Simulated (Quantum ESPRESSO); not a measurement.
# CaC2: band edges, effective masses and transport, part 6 of 7

Wanted: the gap, valleys, effective masses and constant-relaxation-time transport of CaC2.

Quantum ESPRESSO 7.5; DFT PBEsol, scalar-relativistic, plane waves, PseudoDojo stringent norm-conserving pseudopotentials.

So far. Step 4 (Ground state): At this level the gap is 2.14 eV on the k-mesh of the self-consistent run, which can miss the band edges. Step 6 (Bands along a path): On this path the gap is indirect, 2.16 eV, with the valence top between Γ and Y0 and the conduction bottom at Γ. The least direct gap is 2.45 eV. The relaxed cell has a, b, c = 3.731, 4.846, 5.261 Å (conventional setting).

## Step 9: Effective masses

The curvature is taken from levels at small steps around each extremum, in 13 directions and at two step lengths.

bands.in reads:

```
&CONTROL
  verbosity = 'high'
  calculation = 'bands'
  prefix      = 'x'
  outdir      = './tmp'
  pseudo_dir  = './pseudo'
/
&SYSTEM
  nbnd = 18
  ibrav       = 0
  nat         = 3
  ntyp        = 2
  ecutwfc     = 82.0
  occupations = 'fixed'
/
&ELECTRONS
  diago_full_acc = .true.
  diago_thr_init = 1.0d-9
  conv_thr         = 1.0d-12
  mixing_beta      = 0.7
  electron_maxstep = 100
/
ATOMIC_SPECIES
 Ca     40.0780  Ca.upf
 C      12.0110  C.upf
CELL_PARAMETERS angstrom
    -1.865517651    2.422785114    2.630573866
     1.865517651   -2.422785114    2.630573866
     1.865517651    2.422785114   -2.630573866
ATOMIC_POSITIONS crystal
 Ca     0.000000000   0.000000000   0.000000000
 C      0.370160565   0.500000000   0.870160565
 C      0.629839435   0.500000000   0.129839435
K_POINTS crystal
 212
   0.000000000  0.000000000  0.000000000 1
  -0.002375251  0.002375251  0.002375251 1
   0.003084786 -0.003084786  0.003084786 1
   0.003349351  0.003349351 -0.003349351 1
   0.000501717 -0.000501717  0.003860829 1
  -0.003860829  0.003860829 -0.000501717 1
   0.000688793  0.004047905 -0.000688793 1
  -0.004047905 -0.000688793  0.004047905 1
      [... 204 more points cut here ...]
```

Run with:

```sh
$ OMP_NUM_THREADS=1 mpirun -n 4 pw.x -nk 4 -in bands.in > bands.out
```

Output:

```text
[banner, memory and clock lines left out]
Program PWSCF v.7.5

     Atomic positions and unit cell read from directory:
     ./tmp/x.save/

     Message from routine setup:
     using ibrav=0 with symmetry is DISCOURAGED, use correct ibrav instead

     G-vector sticks info

     bravais-lattice index     =            0
     lattice parameter (alat)  =       7.6224  a.u.
     unit-cell volume          =     320.9382 (a.u.)^3
     number of atoms/cell      =            3
     number of atomic types    =            2
     number of electrons       =        18.00
     number of Kohn-Sham states=           18
     kinetic-energy cutoff     =      82.0000  Ry
     charge density cutoff     =     328.0000  Ry
     Exchange-correlation= PBESOL
                           (   1   4  10   8   0   0   0)

     celldm(1)=   7.622407  celldm(2)=   0.000000  celldm(3)=   0.000000
     celldm(4)=   0.000000  celldm(5)=   0.000000  celldm(6)=   0.000000

     crystal axes: (cart. coord. in units of alat)
               a(1) = (  -0.462494   0.600650   0.652165 )
               a(2) = (   0.462494  -0.600650   0.652165 )
               a(3) = (   0.462494   0.600650  -0.652165 )

     reciprocal axes: (cart. coord. in units 2 pi/alat)
               b(1) = (  0.000000  0.832431  0.766678 )
               b(2) = (  1.081095  0.000000  0.766678 )
               b(3) = (  1.081095  0.832431  0.000000 )

     PseudoPot. # 1 for Ca read from file:
     ./pseudo/Ca.upf
     Pseudo is Norm-conserving + core correction, Zval = 10.0
     Using radial grid of 1746 points,  6 beta functions with:
                l(1) =   0
                l(2) =   0
                l(3) =   1
                l(4) =   1
                l(5) =   2
                l(6) =   2

     PseudoPot. # 2 for C  read from file:
     ./pseudo/C.upf
     Pseudo is Norm-conserving + core correction, Zval =  4.0
     Using radial grid of 1248 points,  4 beta functions with:
                l(1) =   0
                l(2) =   0
                l(3) =   1
                l(4) =   1

     atomic species   valence    mass     pseudopotential
     Ca               10.00    40.07800     Ca( 1.00)
     C                 4.00    12.01100     C ( 1.00)

      8 Sym. Ops., with inversion, found

   Cartesian axes

     site n.     atom                  positions (alat units)
         1        Ca     tau(   1) = (   0.0000000   0.0000000   0.0000000  )
         2        C      tau(   2) = (   0.4624940   0.4446740  -0.0000000  )
         3        C      tau(   3) = (   0.0000000   0.1559762   0.6521646  )

   Crystallographic axes

     site n.     atom                  positions (cryst. coord.)
         1        Ca     tau(   1) = (  0.0000000  0.0000000  0.0000000  )
         2        C      tau(   2) = (  0.3701606  0.5000000  0.8701606  )
         3        C      tau(   3) = (  0.6298394  0.5000000  0.1298394  )

     number of k points=   212
                       cart. coord. in units 2pi/alat
        k(    1) = (   0.0000000   0.0000000   0.0000000), wk =   0.0094340
        k(    2) = (   0.0051357  -0.0000000   0.0000000), wk =   0.0094340
        k(    3) = (   0.0000000   0.0051357   0.0000000), wk =   0.0094340
        k(    4) = (  -0.0000000   0.0000000   0.0051357), wk =   0.0094340
        k(    5) = (   0.0036315   0.0036315   0.0000000), wk =   0.0094340
        k(    6) = (   0.0036315  -0.0036315   0.0000000), wk =   0.0094340
        [...]

                       cryst. coord.
        k(    1) = (   0.0000000   0.0000000   0.0000000), wk =   0.0094340
        k(    2) = (  -0.0023753   0.0023753   0.0023753), wk =   0.0094340
        k(    3) = (   0.0030848  -0.0030848   0.0030848), wk =   0.0094340
        k(    4) = (   0.0033494   0.0033494  -0.0033494), wk =   0.0094340
        k(    5) = (   0.0005017  -0.0005017   0.0038608), wk =   0.0094340
        k(    6) = (  -0.0038608   0.0038608  -0.0005017), wk =   0.0094340
        [...]

     Dense  grid:    32171 G-vectors     FFT dimensions: (  45,  45,  45)

     Dynamical RAM for                 wfc:       1.11 MB

     Dynamical RAM for     wfc (w. buffer):       1.11 MB

     Dynamical RAM for           str. fact:       0.98 MB

     Dynamical RAM for           local pot:       0.00 MB

     Dynamical RAM for          nlocal pot:       2.09 MB

     Dynamical RAM for                qrad:       2.91 MB

     Dynamical RAM for          rho,v,vnew:       3.56 MB

     Dynamical RAM for           G-vectors:       2.09 MB

     Dynamical RAM for          h,s,v(r/c):       0.06 MB

     Dynamical RAM for          <psi|beta>:       0.01 MB

     Dynamical RAM for                 psi:       2.21 MB

     Dynamical RAM for                hpsi:       2.21 MB

     Dynamical RAM for      wfcinit/wfcrot:       2.22 MB

     The potential is recalculated from file :
     ./tmp/x.save/charge-density

     Starting wfcs are   13 randomized atomic wfcs +    5 random wfcs

     Band Structure Calculation
     Davidson diagonalization with overlap

     Computing kpt #:     1  of    53 on this pool

     Computing kpt #:     2  of    53 on this pool

     Computing kpt #:     3  of    53 on this pool

     Computing kpt #:     4  of    53 on this pool

     Computing kpt #:     5  of    53 on this pool

     Computing kpt #:     6  of    53 on this pool

     Computing kpt #:     7  of    53 on this pool

     Computing kpt #:     8  of    53 on this pool

     Computing kpt #:     9  of    53 on this pool

     Computing kpt #:    10  of    53 on this pool

     Computing kpt #:    11  of    53 on this pool

     Computing kpt #:    12  of    53 on this pool

     Computing kpt #:    13  of    53 on this pool

     Computing kpt #:    14  of    53 on this pool

     Computing kpt #:    15  of    53 on this pool

     Computing kpt #:    16  of    53 on this pool

[...]
Computing kpt #:    46  of    53 on this pool

     Computing kpt #:    47  of    53 on this pool

     Computing kpt #:    48  of    53 on this pool

     Computing kpt #:    49  of    53 on this pool

     Computing kpt #:    50  of    53 on this pool

     Computing kpt #:    51  of    53 on this pool

     Computing kpt #:    52  of    53 on this pool

     Computing kpt #:    53  of    53 on this pool

     ethr =  1.00E-09,  avg # of iterations = 30.3

     End of band structure calculation

          k = 0.0000 0.0000 0.0000 (  3969 PWs)   bands (ev):

   -33.7097 -14.8129 -14.8066 -14.6855  -7.8314   2.2546   2.2945   4.0307
     4.2806   6.7279   8.0882  10.2353  10.5232  11.2096  13.7694  14.8738
    15.6863  15.6970

          k = 0.0051-0.0000 0.0000 (  3969 PWs)   bands (ev):

   -33.7096 -14.8129 -14.8066 -14.6856  -7.8313   2.2546   2.2943   4.0306
     4.2804   6.7280   8.0885  10.2357  10.5228  11.2097  13.7696  14.8737
    15.6856  15.6978

          k = 0.0000 0.0051 0.0000 (  3965 PWs)   bands (ev):

   -33.7097 -14.8129 -14.8066 -14.6855  -7.8313   2.2334   2.3159   4.0304
     4.2803   6.7283   8.0888  10.2354  10.5233  11.2097  13.7688  14.8734
    15.6853  15.6978

          k =-0.0000 0.0000 0.0051 (  3969 PWs)   bands (ev):

   -33.7097 -14.8129 -14.8066 -14.6856  -7.8313   2.2545   2.2942   4.0304
     4.2805   6.7285   8.0883  10.2352  10.5236  11.2102  13.7693  14.8732
    15.6862  15.6976

     [... levels at further points cut ...]
          k = 0.0111-0.0111-0.0111 (  3974 PWs)   bands (ev):

   -33.7096 -14.8130 -14.8068 -14.6858  -7.8302   2.1932   2.3539   4.0274
     4.2780   6.7337   8.0934  10.2372  10.5236  11.2133  13.7673  14.8680
    15.6784  15.7069

     XML data file, pseudopotentials, collected wavefunctions
```

Elapsed: 52 s, on 4 MPI ranks of Arm Neoverse V1, shared host; peak memory 0.08 GiB.

Numbers from this step:

| Item | Value |
| --- | --- |
| gap | 2.130 eV |
| least direct gap at the extrema | 2.447 eV |

Principal masses from central differences at 0.008 and 0.03 1/Å; none where several bands meet, where no mass tensor could be fitted or where the gap at the point is too small for a parabola; 0.04 and 0.08 1/Å away from Γ, extrapolated to zero step, since the plane-wave count jumps with k. Band extrema:

| band | point | k1 | k2 | k3 | valleys in the zone | degeneracy | E - E_VBM (eV) | direct gap there (eV) | m1 (m_e) | m2 (m_e) | m3 (m_e) | DOS mass of one valley (m_e) | conductivity mass (m_e) | non-parabolicity (1/eV) |
| --- | --- | --- | --- | --- | --- | --- | --- | --- | --- | --- | --- | --- | --- | --- |
| conduction | Γ | 0 | 0 | 0 | 1 | 1 | 2.13 | 2.447 | 0.385 | 0.571 | 1.35 | 0.666 | 0.589 | - |
| conduction | T | 0 | 0 | -0.5 | 2 | 1 | 2.417 | 3.217 | 0.376 | 0.392 | 2.61 | 0.727 | 0.536 | - |
| valence | Γ-Y_0 0.57 | 0.2653 | -0.2653 | 0.2653 | 2 | 1 | 0 | 4.23 | 0.519 | 1.8 | 2.63 | 1.35 | 1.05 | - |
| valence | Γ | 0 | 0 | 0 | 1 | 1 | -0.3169 | 2.447 | 0.884 | 1.64 | 2.02 | 1.43 | 1.34 | - |

Cartesian directions of the cell. Directional masses, by row:

| band | point | branch from the edge | offset from the edge (eV) | m along 100 (m_e) | m along 010 (m_e) | m along 001 (m_e) | m along 110 (m_e) | m along 101 (m_e) | m along 011 (m_e) | m along 111 (m_e) |
| --- | --- | --- | --- | --- | --- | --- | --- | --- | --- | --- |
| conduction | Γ | 1 | 0 | 1.35 | 0.57 | 0.385 | 0.803 | 0.598 | 0.46 | 0.589 |
| conduction | T | 1 | 0 | 0.751 | 0.623 | 0.376 | 2.55 | 0.501 | 0.469 | 0.872 |
| valence | Γ-Y_0 0.57 | 1 | 0 | 1.8 | 0.519 | 2.63 | 0.806 | 2.14 | 0.868 | 1.05 |
| valence | Γ | 1 | 0 | 1.64 | 0.885 | 2.03 | 1.15 | 1.81 | 1.23 | 1.34 |

Band alignment, in eV, zero at the valence-band maximum:

|  | energy (eV) |
| --- | --- |
| conduction Γ | 2.13 |
| conduction T | 2.42 |
| valence Γ-Y_0 0.57 | 0.00 |
| valence Γ | -0.32 |

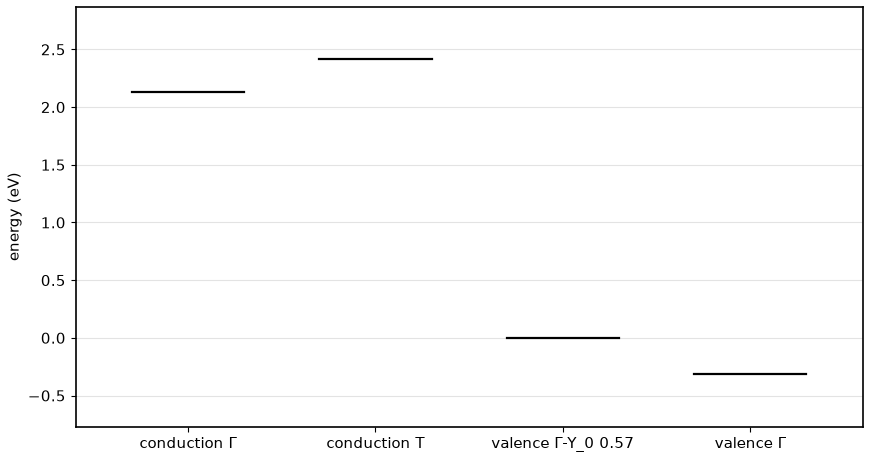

Band alignment.

The refined gap is 2.130 eV, 12 meV under the value on the ground-state mesh, which misses an extremum.

[end of part 6 of 7]

[Launcher and loader lines and one remark on files are left out of these logs.]

[Logs are printed without paths, hosts, clocks, repeated set-up lines and the standing remarks that a program may print on its own settings, such as how far it seeks lower states.]

[Hosts, paths, dates, database ids (printed as entryN), source tags and the programs' standing remarks are cut or masked in the printed files.]
